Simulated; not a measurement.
# Where the states of 1T-SnO₂ trilayer lie

1T-SnO₂ trilayer; a = 3.231 Å in the plane. Computed with r²SCAN (a plane-wave cutoff of 500 eV and 12 × 12 × 1 k-points). The curves are smoothed (Gaussian, σ = 0.11 eV). Zero is the top of the valence band.

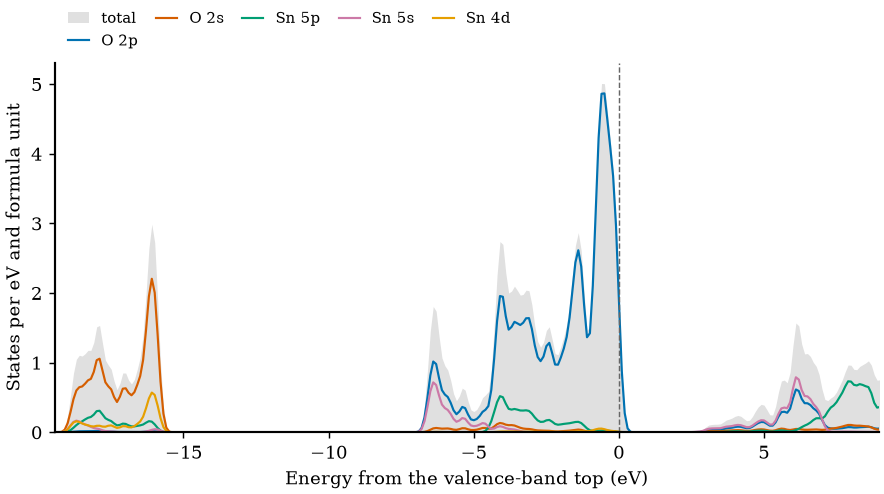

## Read from the plot

1. Where in the plot is the highest peak of filled states, and what makes it?
2. Which shell gives the states between −19.0 and −15.7 eV, and how many electrons per formula unit do they hold?
3. Read off the gap.

## Answers

1. Near −0.6 eV; almost purely O 2p (97 %).
2. Mainly O 2s (70 %) with Sn 4d (14 %) and Sn 5p (12 %); 4 electrons.
3. About 2.7 eV.

r²SCAN as a rule gives too small a gap.

Run time: 20 s on 4 threads of Arm Neoverse V2, shared host (SCF, states at listed k-points, fields at the nuclei and DOS, r2SCAN, SnO2, 9 atoms, k-mesh 12×12×1, cutoff 500 eV).
